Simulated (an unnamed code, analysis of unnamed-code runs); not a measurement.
# The substitutional impurity Ag_Ca in CaO (Fm-3m) at charge −1, part 2 of 2

One charge state (−1) of a substitutional impurity in CaO (Fm-3m), run in a cell of 64 host atoms with 1 Ca taken out and 1 Ag put in.

unnamed code; plane-wave PAW DFT, LDA; relaxation and single points of a defect supercell at fixed charge in a uniform background.

So far: The structure; Geometry, LDA.

### 3. Single point on the relaxed structure

Level of this step: plane-wave PAW DFT, LDA; single point of a charged defect supercell on the structure relaxed with LDA (unnamed code).

The relaxed structure is kept and the sampling changed to a 2×2×2 shifted mesh. This run also reports how far each state near the gap is spread.

The sampling is now a 2×2×2 shifted mesh.

File qm1.point/input.yaml:

```yaml
crystal:
  checkpoint: "../qm1.relax_smeared.run"
  host: checkpoint
total_charge: -1
basis:
  ecutwfc: 420
  xc_grid: 2
hamiltonian:
  xc: lda
kpoints:
  mp_grid: { grid: [2, 2, 2], shift: [0.5, 0.5, 0.5] }
scf:
  occupations: { method: fermi_dirac, width: 0.01 }
  max_iter: 60
output:
  forces: true
  eigenvalues: true
  charged_corrections:
    epsilon: 3.86
    static_epsilon: 15.75
    defect_position: [0.5, 0.5, 0.5]
  eigenstates: { localisation: true }
  populations: true
  band_densities: [{ bands: [v1, v1] }, { bands: [c1, c1] }]
  write_density: true
  write_potential: true
  volumetric_format: npy
  elf: true
checkpoint:
  write: "../qm1.point.run"
  compress: false
  write_wavefunctions: false
  write_every: 100000
```

Launch:

```bash
dft run input.yaml --threads 8 --pin off --max-ram 14131MiB --backend cpu --events-out ev --progress --plain --runs-dir out
```

Numbers of over 12 decimals in the logs are rounded to 6 here.

What it wrote:

```text
[...]
crystal.checkpoint: the structure is that of <dir>, a `relax` run, at its step 5: its result, under lda at a charge of -1 e; 64 atoms read, 0 with a starting moment; no density is read with it (checkpoint.read); crystal.structure_sha256 for this input is
[...]
Crystal: 64 atoms, lattice volume = 834.786 Å³
Basis set: ecut = 420 eV, 16279 PW (Γ), exchange–correlation on 128×128×128 points (8 copies of the dense FFT grid, shifted against one another)
Bands: 325, of which v1, the nominal top of the filled ones, is band 261 counted from 1 (260 counted from 0)
Symmetry: 1 space group operations
[...]
k-points: 4 of 8 (time reversal used)
[...]
SCF iter   1: F=—  HF=-80283.344872 eV  |F-HF|=—  |Δ(HF+E_count)|=         —  Δρ=2.04e-2  dr2=3.18e0  ethr=1.77e-3  ⟨swp⟩=7.0  Hψ=5388  notcnv=0  defer=137
[...]
SCF iter   8: F=-80282.512562 eV  HF=-80282.512562 eV  |F-HF|=3.92e-8  |Δ(HF+E_count)|=   3.42e-6  Δρ=4.51e-6  dr2=5.99e-8  ethr=1.92e-11  ⟨swp⟩=19.2  Hψ=12620  notcnv=0
SCF 1 converged in 8 iterations: F = -80282.512562 eV  dr2 = 5.99e-8
[...]
SCF converged after 8 iterations
Free energy (F): -80282.512562 eV
[...]
Internal energy: -80282.512562 eV  (E = F + TS)
E sigma→0 (E₀):  -80282.512562 eV
Fermi energy:    10.596059 eV
[...]
--- Forces (eV/Å), atoms counted from 1 ---
  atom   1  Ca     0.00224746     0.00012350    -0.00170291
  atom   2  Ca     0.00267107    -0.01723632    -0.01820263
  [... 28 atoms left out ...]
  atom  31  O      0.02930482     0.00191810     0.00001872
  [... 12 atoms left out ...]
  atom  44  Ca     0.04419089    -0.04330239    -0.00275678
  [... 1 atom left out ...]
  atom  46  O     -0.00112142     0.03030408    -0.00026058
  [... 4 atoms left out ...]
  atom  51  Ca     0.04331967     0.00081239    -0.04306336
  [... 1 atom left out ...]
  atom  53  O     -0.00113694     0.00030210     0.03003229
  [... 3 atoms left out ...]
  atom  57  Ag    -0.00216751    -0.00005356     0.00052752
  [... 1 atom left out ...]
  atom  59  Ca     0.04516598     0.00134857     0.04438747
  [... 1 atom left out ...]
  atom  61  O     -0.00011968     0.00054755    -0.03010814
  atom  62  O     -0.00051932    -0.02969772     0.00084605
  atom  63  O     -0.03322050    -0.00098779    -0.00109669
  [... 1 atom left out ...]
  max |Σ_I F_I| component: 2.84e-6 eV/Å
--- Charged-cell corrections in eV (Makov–Payne, q = -1.000 e, ε = 3.860 of the electrons, 15.750 with the ions) ---
[...]
E_corr1          = +0.562058  (monopole, q²α_M/2εL)
  F Makov-Payne    = n/a  (the rows are of the electrons' constant alone; dft place-levels tells what screens the charge)
[...]
--- Band table (eV) ---
[...]
[... further k-points left out ...]
--- Löwdin populations: 64 sites ---
  site symbol       q [e]
     0     Ca      8.3574
     1     Ca      8.3580
  [... 28 atoms left out ...]
    30      O      7.2807
  [... 12 atoms left out ...]
    43     Ca      8.3568
  [... 1 atom left out ...]
    45      O      7.2806
  [... 4 atoms left out ...]
    50     Ca      8.3568
  [... 1 atom left out ...]
    52      O      7.2806
  [... 3 atoms left out ...]
    56     Ag     18.4886
  [... 1 atom left out ...]
    58     Ca      8.3568
  [... 1 atom left out ...]
    60      O      7.2806
    61      O      7.2806
    62      O      7.2806
  [... 1 atom left out ...]
  spilling = 0.020263 (of n_electrons = 522.000000)
--- Band densities, each state counted as filled ---
  window                                       electrons  max residual (eV)  cut levels
  bands: [v1, v1]                               2.000000             2.8e-9           4
  bands: [c1, c1]                               2.000000             4.8e-5           0
```

Run time: 82 s. Hardware: 8 threads of Arm Neoverse N1, shared host; peak memory 4.7 GiB; 11 min of CPU time.

The column dr2 measures how far the density is from self-consistency, as an energy; F and HF (Harris–Foulkes) agree once it is small.

Under LDA at a 2×2×2 shifted mesh the largest force component on this structure is 0.06 eV/Å.

States next to the filling edge at the first k-point, on the run's own zero (eigenstates.tsv). The participation number counts the atoms that a state is spread over, of 64; bands count from 0.

| spin | band | energy (eV) | occupation | participation | largest share on | share |
| --- | --- | --- | --- | --- | --- | --- |
| both | 255 | 7.783 | 2.00 | 33.8 | Ag57 | 0.07 |
| both | 256 | 7.820 | 2.00 | 11.2 | Ag57 | 0.24 |
| both | 257 | 7.881 | 2.00 | 20.0 | Ag57 | 0.13 |
| both | 258 | 7.881 | 2.00 | 20.0 | Ag57 | 0.13 |
| both | 259 | 9.011 | 2.00 | 4.0 | Ag57 | 0.43 |
| both | 260 | 9.011 | 2.00 | 4.0 | Ag57 | 0.43 |
| both | 261 | 12.181 | 0.00 | 54.5 | Ca1 | 0.03 |
| both | 262 | 12.188 | 0.00 | 53.0 | Ca1 | 0.03 |
| both | 263 | 12.188 | 0.00 | 53.0 | Ca1 | 0.03 |
| both | 264 | 12.698 | 0.00 | 53.5 | Ca27 | 0.03 |
| both | 265 | 12.756 | 0.00 | 51.5 | Ca36 | 0.03 |

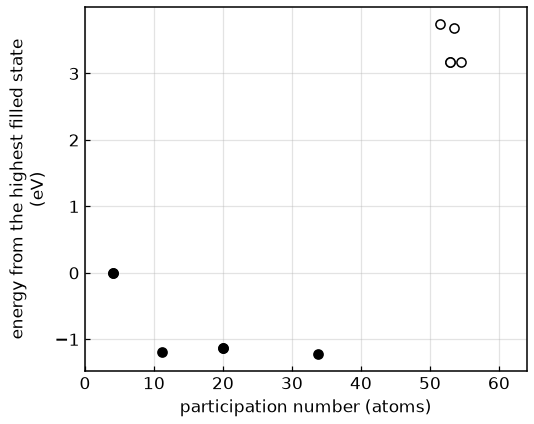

States next to the filling edge at the first k-point: energy against spread. Filled marks are occupied, open marks empty.

Under LDA at the first k-point of a 2×2×2 shifted mesh, the highest filled state is spread over 4 of 64 atoms, and the lowest empty one, 3.17 eV above it, is spread over 54 of 64 atoms.

Löwdin populations of the atoms near the centre, and their excess over far atoms of the same element, which can also hold differences between inequivalent host sites (the log counts sites from 0):

| atom | distance from the centre (Å) | electrons | excess |
| --- | --- | --- | --- |
| Ag57 | 0.00 | 18.489 | - |
| O63 | 2.47 | 7.281 | -0.034 |
| O53 | 2.47 | 7.281 | -0.034 |
| O46 | 2.47 | 7.281 | -0.034 |
| O62 | 2.48 | 7.281 | -0.034 |
| O61 | 2.48 | 7.281 | -0.034 |
| O31 | 2.48 | 7.281 | -0.034 |
| Ca51 | 3.28 | 8.357 | -0.001 |

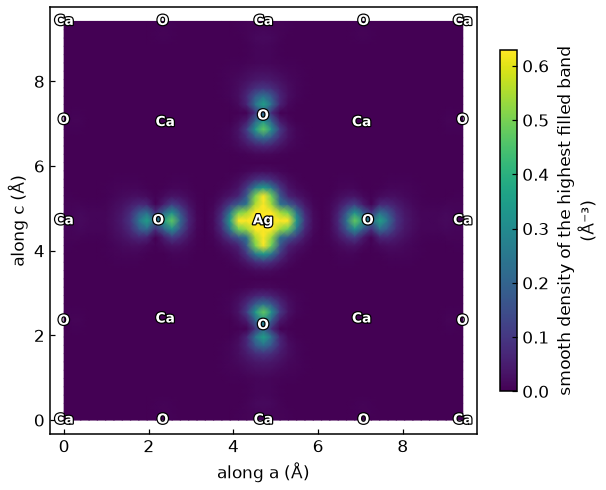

Smooth density of the highest filled band in the ac plane at fractional y = 0.500, through the centre, with atoms of Ca and O and Ag within 0.45 Å of it.

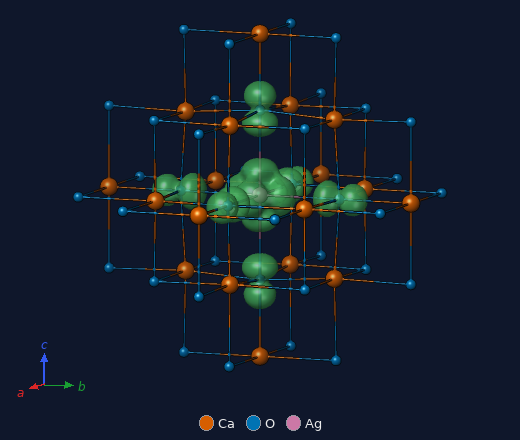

Surface of smooth density of the highest filled band = 0.045 Å⁻³, which holds about 70 % of the integral of its size. Atoms within 5.5 Å of the centre are drawn.

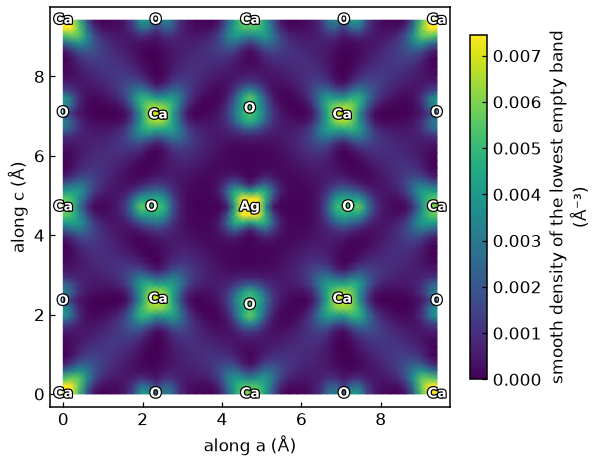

Smooth density of the lowest empty band in the ac plane at fractional y = 0.500, through the centre, with atoms of Ca and O and Ag within 0.45 Å of it.

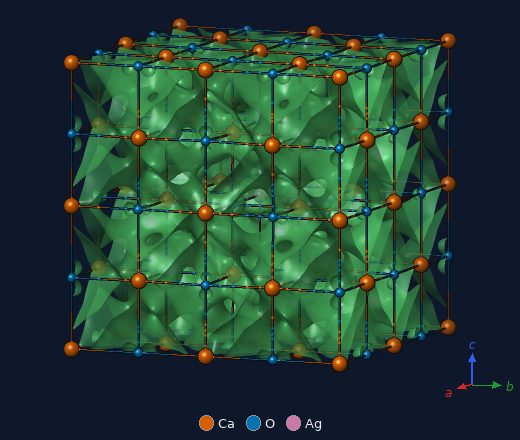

Surface of smooth density of the lowest empty band = 0.0024 Å⁻³, which holds about 70 % of the integral of its size.

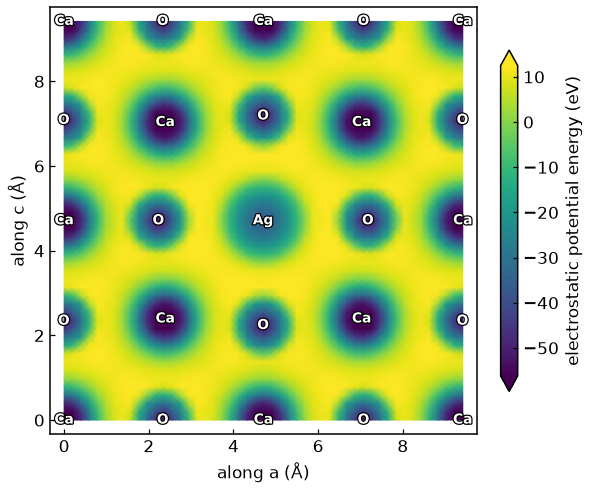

Electrostatic potential energy in the ac plane at fractional y = 0.500, through the centre, with atoms of Ca and O and Ag within 0.45 Å of it. With pseudopotentials it is smooth inside the atoms' cores, unlike the true potential.

### 4. Outcome

- charge: −1
- total moment: none, the run has no spin polarisation
- energy gained in the first finished relaxation of this state as set up: 1.57 eV, from the randomly displaced start
- largest displacement from the ideal sites: 0.12 Å
- neighbours of Ag57: O 2.47, O 2.47, O 2.47, O 2.47, O 2.47, O 2.47 Å
- correction by place-levels, image charge and alignment (LDA): 0.00 eV
- move of Ag57 off its site: 0.00 Å
- highest filled state at the first k-point: spread over 4 of 64 atoms
- lowest empty state at the first k-point: 3.17 eV above it, spread over 54 of 64 atoms

At charge −1 the cell relaxes by 1.57 eV from its start (a figure that depends in part on that start) in its first finished relaxation; after the last one (LDA) atoms stand up to 0.12 Å from the ideal sites; at the first k-point the highest filled state is spread over 4 of 64 atoms and the lowest empty one lies 3.17 eV above it. place-levels (LDA) holds charge −1 at 0 μB, and puts (0/−1) at 0.87 eV above the valence top, with a gap of 3.45 eV. The energy fell by 1.571 eV from the randomly displaced start; against the sites as typed, O63 ends farthest off, by 0.12 Å, once the mean shift is taken out. Against a neutral run at the same places, place-levels reads the difference in charge as narrow (1.20 Å where it is widest against the cell, wide from 1.63 Å); the carrier so read can be that of either run. What this leaves open: LDA makes the gap too small and tends to spread out bound carriers; spin–orbit coupling, which can matter with heavy atoms, is left out.

[Logs are printed without paths, hosts, clocks, repeated set-up lines and the standing remarks that a program may print on its own settings, such as how far it seeks lower states.]

[Hosts, paths, dates, database ids (printed as entryN), source tags and the programs' standing remarks are cut or masked in the printed files.]

[A defect's name tells the site on which it was built; relaxed atoms can leave that site.]

[For some hosts the program warned that the k-mesh of the response run may be too coarse for force constants and the static dielectric constant; such warnings are not shown here.]
